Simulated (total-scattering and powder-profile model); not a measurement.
# As₂S₃: G(r) from the crystal structure

Orpiment (As₂S₃) (space group P2₁/c, No. 14), a = 4.256 Å, b = 9.577 Å, c = 12.191 Å and β = 109.8°. Total scattering of neutrons by this structure would give the G(r) below, computed and cut at Q = 25 Å⁻¹.

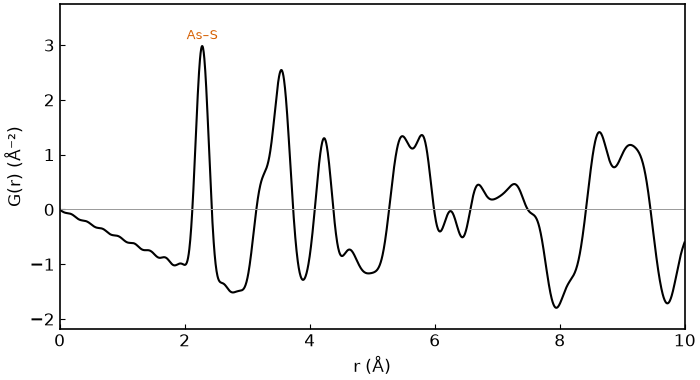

The first peak, at 2.28 Å, comes from As–S pairs: in the structure As has on average three S neighbours at 2.24 to 2.31 Å. Next come As–As pairs at 3.19 Å, As–S pairs at 3.22 to 3.29 Å and S–S pairs at 3.24 to 3.65 Å. Below the first distance there are no pairs, so G(r) falls along −4πρ₀r, here with ρ₀ = 0.043 atoms/Å³; the ripples on that line and between the peaks come from the cut at Q = 25 Å⁻¹.

| pair | distance (Å) | neighbours per first atom |
| --- | --- | --- |
| As–S | 2.24 to 2.31 | 3 |
| As–As | 3.19 | 1 |
| As–S | 3.22 to 3.29 | 1 |
| S–S | 3.24 to 3.65 | 7 |
| As–S | 3.48 to 3.54 | 1.5 |
| As–As | 3.52 to 3.64 | 2.5 |
| As–S | 3.67 | 0.5 |
